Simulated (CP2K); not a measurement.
System: HfN, space group F-43m (No. 216).

Starting cell:
```cif
data_structure
_symmetry_space_group_name_H-M 'P 1'
_symmetry_Int_Tables_number 1
_cell_length_a 3.4716
_cell_length_b 3.4716
_cell_length_c 3.4716
_cell_angle_alpha 60.000
_cell_angle_beta 60.000
_cell_angle_gamma 60.000
_cell_volume 29.59
loop_
_atom_site_label
_atom_site_type_symbol
_atom_site_fract_x
_atom_site_fract_y
_atom_site_fract_z
_atom_site_occupancy
Hf1 Hf 0.00000 0.00000 0.00000 1
N1 N 0.25000 0.25000 0.25000 1
```

Computed with CP2K 2026.2: DFT in Gaussian orbitals with a plane-wave density, no spin polarisation; energies at scaled volumes of the given cell, shape and fractions fixed, counted from the fit's minimum, third-order Birch-Murnaghan fit. Level: PBEsol.

```
         setting                                                                                                                        value
          k mesh                                                                                                                        9×9×9
     occupations                                                                                                                  Fermi–Dirac
  smearing width                                                                                                                    0.0259 eV
      potentials                                                                                                  GTH PBE with UZH TZVP basis
  density cutoff                                                                                                                      6123 eV
program settings  ngrids 5, basis sets Hf TZVP-MOLOPT-PBE-GTH-q12, basis sets N TZVP-MOLOPT-PBE-GTH-q5, cutoff ry 450 Ry, rel cutoff ry 60 Ry
```

What does the calculation give for the energy against volume? The volume takes the values 13.91, 14.20, 14.50, 14.79, 15.09, 15.38, 15.68 Å³/atom.

A third-order Birch–Murnaghan fit gives V0 = 14.33 Å³/atom, B0 = 203 GPa and B′ = 4.0. The energy is 8.22 meV/atom at volume 13.91 Å³/atom and 69.75 meV/atom at 15.68 Å³/atom; the lowest computed point is at volume 14.20 Å³/atom (0.73 meV/atom).

```tsv
volume (Å³/atom)	energy (meV/atom)
13.91	8.22
14.20	0.73
14.50	1.26
14.79	9.11
15.09	23.59
15.38	44.02
15.68	69.75
```

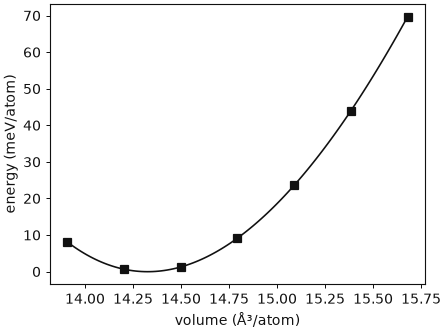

Time and hardware: the PBEsol equation of state behind this (2 atoms in its input) took 9.4 min of wall time on one thread of Intel Xeon Platinum 8259CL (Skylake/Cascade Lake). The host was shared, so the time is rough.
